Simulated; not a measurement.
Run report: TiO2, field-gradient calculation

TiO2 (P4₂/mnm, 6 atoms in the cell), computed with DFT, r2SCAN, plane-wave PAW, default files, scalar-relativistic, no spin polarisation.

It belongs to a series of runs on one base structure; here: functional r2SCAN at the relaxed positions.

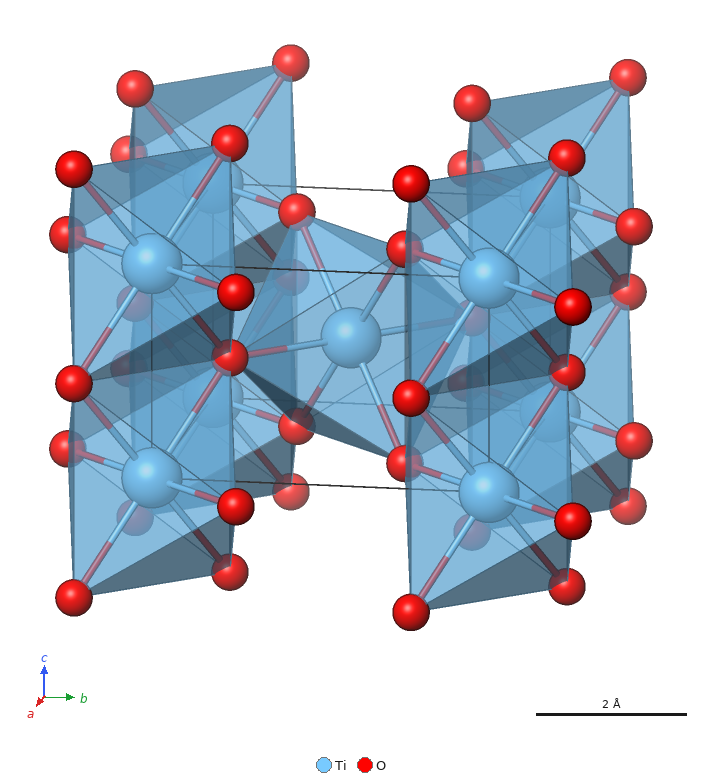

Fig. 1: The structure (polyhedral view of the cell of the calculation, seen slightly off an axis; polyhedra are completed across the faces of the cell).

Input:
```yaml
crystal:
  lattice:
    - [4.594, 0.0, 0.0]
    - [0.0, 4.594, 0.0]
    - [0.0, 0.0, 2.959]
  atoms:
    - { symbol: Ti, position: [0.0, 0.0, 0.0] }
    - { symbol: Ti, position: [0.5, 0.5, 0.5] }
    - { symbol: O, position: [0.304280682, 0.304280682, 0.0] }
    - { symbol: O, position: [0.195719318, 0.804280682, 0.5] }
    - { symbol: O, position: [0.695719318, 0.695719318, 0.0] }
    - { symbol: O, position: [0.804280682, 0.195719318, 0.5] }
kpoints:
  mp_grid: { grid: [7, 7, 11] }
scf:
  occupations: { method: fermi_dirac, width: 0.01 }
hamiltonian:
  xc: r2scan
  pseudopotentials: { kind: paw }
output:
  forces: true
  stress: true
  populations: true
  efg:
    quadrupole_moments_barn: { Ti: 0.247, O: -0.02558 }
    contact_densities: true
```

Hardware: 1 thread of Arm Neoverse N1, 54 GiB of memory available, shared host.

Launch command:
```bash
dft run input.yaml --threads 1 --pin off --max-ram 3072MiB --backend cpu --events-out ev --progress --plain --runs-dir out
```

The program's output:
```
Engine: dft, aarch64-unknown-linux-gnu
Pseudopotentials: kind: paw
Pseudopotential: Ti, paw, valence charge 12, recommended cutoff 500 eV (meta_gga), Ti.paw
Pseudopotential: O, paw, valence charge 6, recommended cutoff 500 eV (meta_gga), O.paw
Functional definition: r2SCAN
  parameter k0 = 0.174
  parameter k1 = 0.065
  parameter a1 = 4.9479
  exchange = r2scan_x(k0 = k0, k1 = k1, a1 = a1)
  correlation = r2scan_c
Crystal: 6 atoms, lattice volume = 62.449 Å³
Basis set: ecut = 500 eV, 1559 PW (Γ), exchange–correlation on 144×144×96 points (64 copies of the dense FFT grid, shifted against one another)
Bands: 30, of which v1, the nominal top of the filled ones, is band 24 counted from 1 (23 counted from 0)
Symmetry: 16 space group operations
Space group: P42/mnm (ITA 136), of the structure as read, at distance tolerance 4.0e-5 Å
k-points: 60 of 539
Non-local potential: Ti, projectors of the file, l = 0: 3, l = 1: 2, l = 2: 3, l = 3: 1
Non-local potential: O, projectors of the file, l = 0: 2, l = 1: 2, l = 2: 1
PAW form: soft (Blöchl's): semilocal exchange-correlation on the pseudo side does not see the compensation charge
PAW frozen core: Ti, regenerated for the run's functional (the file was generated under x = pbe(κ = 0.804, μ = 0.2195149727645171), c = pbe(β = 0.06672455060314922))
PAW frozen core: O, regenerated for the run's functional (the file was generated under x = pbe(κ = 0.804, μ = 0.2195149727645171), c = pbe(β = 0.06672455060314922))
PAW one-centre angular grid: Ti, 590 points (default); XC on 160 Gauss nodes
PAW one-centre angular grid: O, 302 points (default); XC on 160 Gauss nodes
Initial density: superposition of atomic densities (neutral atoms: chi_scale 0, normalization atom), corrected by the library's trained network
Initial wavefunctions: pseudopotential atomic-orbital guess
Functional: x = r2scan, c = r2scan; τ floored in thin density (d = 2e-4 eV/Å³)
SCF iter   1: F=—  HF=-7292.563075 eV  |F-HF|=—  |Δ(HF+E_count)|=         —  Δρ=2.75e-2  dr2=5.53e-1  dr2_τ=3.84e-1  ethr=1.77e-3  ⟨swp⟩=6.0  Hψ=7420  notcnv=0
preconditioner: auto → Resta (q_TF=auto, 2.611 Å⁻¹)  ε∞=7.3  [insulator: Δε(μ)=2.720 eV  Ē_g=10.551 eV  σ=0.010 eV  W_gap=1.00  n_scr=18 (ndim 8)  ℏωp=26.6 eV  f_vac=0.016  D(μ)=0.00/eV (n_scr^D=0)  ε∞_Penn≈7.3]
SCF iter   2: F=—  HF=-7292.583140 eV  |F-HF|=—  |Δ(HF+E_count)|=   2.01e-2  Δρ=1.22e-2  dr2=4.48e-2  dr2_τ=2.83e-2  ethr=1.15e-3  ⟨swp⟩=3.0  Hψ=3962  notcnv=0  defer=83
SCF iter   3: F=—  HF=-7292.577627 eV  |F-HF|=—  |Δ(HF+E_count)|=   5.51e-3  Δρ=4.04e-3  dr2=6.12e-3  dr2_τ=5.39e-4  ethr=9.34e-5  ⟨swp⟩=2.0  Hψ=2954  notcnv=0  defer=83
SCF iter   4: F=—  HF=-7292.577408 eV  |F-HF|=—  |Δ(HF+E_count)|=   2.19e-4  Δρ=1.16e-3  dr2=4.26e-4  dr2_τ=1.06e-4  ethr=1.28e-5  ⟨swp⟩=2.0  Hψ=2705  notcnv=0  defer=83
SCF iter   5: F=—  HF=-7292.577476 eV  |F-HF|=—  |Δ(HF+E_count)|=   6.79e-5  Δρ=1.84e-4  dr2=2.41e-5  dr2_τ=1.50e-6  ethr=8.88e-7  ⟨swp⟩=2.1  Hψ=2784  notcnv=0  defer=83
SCF iter   6: F=—  HF=-7292.577482 eV  |F-HF|=—  |Δ(HF+E_count)|=   5.35e-6  Δρ=5.06e-5  dr2=2.17e-6  dr2_τ=1.11e-7  ethr=5.01e-8  ⟨swp⟩=2.0  Hψ=3173  notcnv=0  defer=83
SCF iter   7: F=—  HF=-7292.577482 eV  |F-HF|=—  |Δ(HF+E_count)|=   3.25e-8  Δρ=2.13e-5  dr2=3.34e-7  dr2_τ=1.63e-8  ethr=4.51e-9  ⟨swp⟩=2.1  Hψ=2488  notcnv=0  defer=83
SCF iter   8: F=-7292.577482 eV  HF=-7292.577482 eV  |F-HF|=2.90e-9  |Δ(HF+E_count)|=   2.82e-8  Δρ=2.77e-6  dr2=5.42e-9  dr2_τ=8.72e-11  ethr=2.08e-10  ⟨swp⟩=8.8  Hψ=6911  notcnv=0
SCF 1 converged in 8 iterations: F = -7292.577482 eV  dr2 = 5.42e-9
  greatest PAW one-centre occupation: 1.000 electrons in one spin orbital (limit 2), on the Ti atom at site 1 (counted from 0), in its partial waves of l = 0
SCF converged after 8 iterations
Free energy (F): -7292.577482 eV
Harris-Foulkes:  -7292.577482 eV  (|F-HF|=2.90e-9)
Internal energy: -7292.577482 eV  (E = F + TS)
E sigma→0 (E₀):  -7292.577482 eV
Fermi energy:    9.914249 eV
--- Per-component energies (eV) ---
  E_band       = -441.161479
  E_kinetic    = 1250.904471
  E_local      = -3076.939537  (includes V_loc(G=0)·N_el)
  E_nonlocal   = 191.743468
  E_hartree    = 1169.237942
  E_xc         = -482.888354
  E_vxc        = -693.198768  (∫ρ·V_xc dr)
  E_paw        = -2747.261945  (= ΣΔE_a)
  E_vpaw       = -497.744626  (= ΣTr[D̂ρ^β])
  E_aug_tail   = 0.004743  (compensation charges beyond the density's cutoff)
  E_vtau       = 45.592879  (kinetic-family band-sum trace: ∫τ·v_τ [+ j·A + Jᵃ·Aᵃ] dr)
  E_ewald      = -3596.743592
  E_core_change = -0.634678  (= ΣΔE_core)
  E_smearing   = -0.000000  (= −TS)
  E_closure    = -0.000000  (closes the sum)
  Σ components = -7292.577482   (vs F -7292.577482, Δ=0.00e0)
--- Forces (eV/Å), atoms counted from 1 ---
  atom   1  Ti     0.00000000    -0.00000000     0.00000000
  atom   2  Ti     0.00000000     0.00000000     0.00000000
  atom   3  O      0.03470306     0.03470306     0.00000000
  atom   4  O     -0.03470306     0.03470306     0.00000000
  atom   5  O     -0.03470306    -0.03470306     0.00000000
  atom   6  O      0.03470306    -0.03470306     0.00000000
  max |Σ_I F_I| component: 6.94e-18 eV/Å
--- Stress (GPa, compression-positive) ---
       -0.119718       0.000000       0.000000
        0.000000      -0.119718       0.000000
        0.000000       0.000000      -0.855376
  P = ⅓ Tr σ = -0.3649 GPa (-3.649 kbar)
--- PAW observables at the nuclei: V_zz in 10²¹ V/m², potentials from the cell's mean, atoms counted from 1 ---
  atom   1  Ti V_zz =    -2.066963   η = 0.1071   by run symmetry: allowed   C_q = -12.3448 MHz
            electrostatic potential = -2525.995863 V   contact ρ = 56729.910280 e/Å³
  atom   2  Ti V_zz =    -2.066963   η = 0.1071   by run symmetry: allowed   C_q = -12.3448 MHz
            electrostatic potential = -2525.995863 V   contact ρ = 56729.910280 e/Å³
  atom   3  O  V_zz =    -2.663723   η = 0.8785   by run symmetry: allowed   C_q = +1.6476 MHz
            electrostatic potential = -624.805888 V   contact ρ = 2152.301735 e/Å³
  atom   4  O  V_zz =    -2.663723   η = 0.8785   by run symmetry: allowed   C_q = +1.6476 MHz
            electrostatic potential = -624.805888 V   contact ρ = 2152.301735 e/Å³
  atom   5  O  V_zz =    -2.663723   η = 0.8785   by run symmetry: allowed   C_q = +1.6476 MHz
            electrostatic potential = -624.805888 V   contact ρ = 2152.301735 e/Å³
  atom   6  O  V_zz =    -2.663723   η = 0.8785   by run symmetry: allowed   C_q = +1.6476 MHz
            electrostatic potential = -624.805888 V   contact ρ = 2152.301735 e/Å³
--- Band table (eV; the first three rows and the last of 60) ---
  k-point 0: bands = ["-50.3652", "-50.3477", "-25.6163", "-25.6163", "-25.4395", "-25.4395", "-25.3935", "-25.3577", "-10.4414", "-9.2900", "-8.5369", "-8.5369", "2.9377", "3.3144", "3.8010", "4.8595", "4.8595", "6.1774", "6.1774", "6.7312", "8.0529", "8.3269", "8.3269", "8.8134", "11.0154", "11.3314", "11.5452", "11.6498", "11.6498", "13.5253"]
  k-point 1: bands = ["-50.3617", "-50.3449", "-25.6064", "-25.6064", "-25.4379", "-25.4379", "-25.4301", "-25.3963", "-10.3539", "-9.2397", "-8.5794", "-8.5794", "3.0588", "3.4058", "3.8982", "4.7575", "4.7575", "6.3603", "6.3603", "6.4771", "7.7023", "8.1625", "8.1625", "8.7686", "11.2271", "11.4100", "11.4921", "11.7537", "11.7537", "13.6558"]
  k-point 2: bands = ["-50.3521", "-50.3374", "-25.5792", "-25.5792", "-25.5271", "-25.4988", "-25.4341", "-25.4341", "-10.1114", "-9.1111", "-8.6930", "-8.6930", "3.3942", "3.6527", "4.1857", "4.6172", "4.6172", "5.8788", "6.7191", "6.7191", "6.9281", "7.7270", "7.7270", "8.5904", "11.3970", "11.5717", "11.6580", "12.0201", "12.0201", "13.4691"]
  k-point 59: bands = ["-50.3170", "-50.3169", "-25.8253", "-25.8231", "-25.4755", "-25.4723", "-25.4402", "-25.4400", "-9.2164", "-9.1429", "-8.8960", "-8.8195", "3.8421", "4.0176", "4.1705", "4.2947", "5.0954", "5.2521", "6.0167", "6.0480", "7.3965", "7.4498", "8.0072", "8.0715", "11.5671", "11.7943", "12.3261", "12.3668", "12.3860", "12.5698"]
--- Löwdin populations: 6 sites ---
  site symbol       q [e]
     0     Ti     10.5390
     1     Ti     10.5390
     2      O      6.6895
     3      O      6.6895
     4      O      6.6895
     5      O      6.6895
  spilling = 0.003414 (of n_electrons = 48.000000)
```

File populations.tsv:
```
# site	symbol	l	j	q
# orbitals = lowdin
# n_electrons = 48.000000
# spilling = 0.003414
0	Ti	0_3S	-	1.926869
0	Ti	0_4S	-	0.435093
0	Ti	1_3P	-	5.987848
0	Ti	2_3D	-	2.189238
1	Ti	0_3S	-	1.926869
1	Ti	0_4S	-	0.435093
1	Ti	1_3P	-	5.987848
1	Ti	2_3D	-	2.189238
2	O	0_2S	-	1.761263
2	O	1_2P	-	4.928248
3	O	0_2S	-	1.761263
3	O	1_2P	-	4.928248
4	O	0_2S	-	1.761263
4	O	1_2P	-	4.928248
5	O	0_2S	-	1.761263
5	O	1_2P	-	4.928248
```

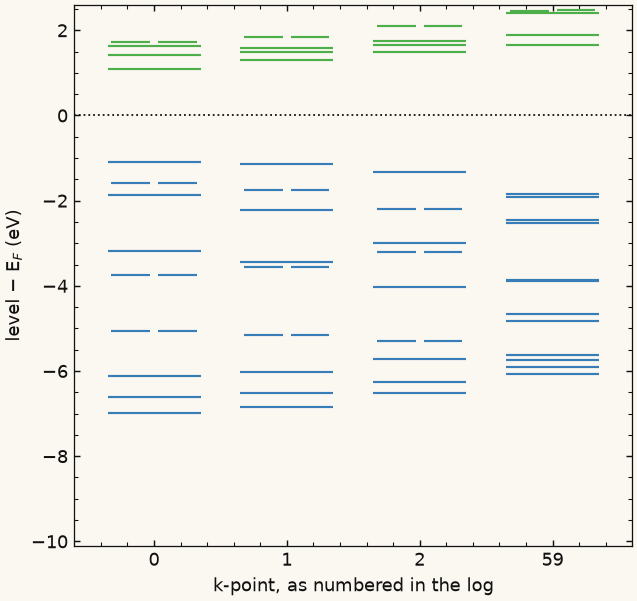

Fig. 2: Kohn–Sham levels near the Fermi level (dotted) at the few k-points that the log prints; levels within 0.02 eV of each other stand side by side. Among these points the highest filled and lowest empty levels are 2.20 eV apart, which is the gap on the mesh.

Key numbers:

| quantity | value |
| --- | --- |
| outcome | converged |
| space group (tolerance 0.01 Å) | P4₂/mnm (136) |
| electrons treated | 48 |
| free energy | −7292.5775 eV |
| Fermi energy | 9.914 eV |
| gap on the k-point mesh | 2.20 eV |
| pressure | −0.36 GPa |
| field gradient V_zz (10²¹ V/m²) | Ti −2.07, Ti −2.07, O −2.66, O −2.66, O −2.66, O −2.66 |
| largest force (length of the vector) | 0.049 eV/Å |
| wall time | 41 s |
| peak memory | 0.53 GiB |
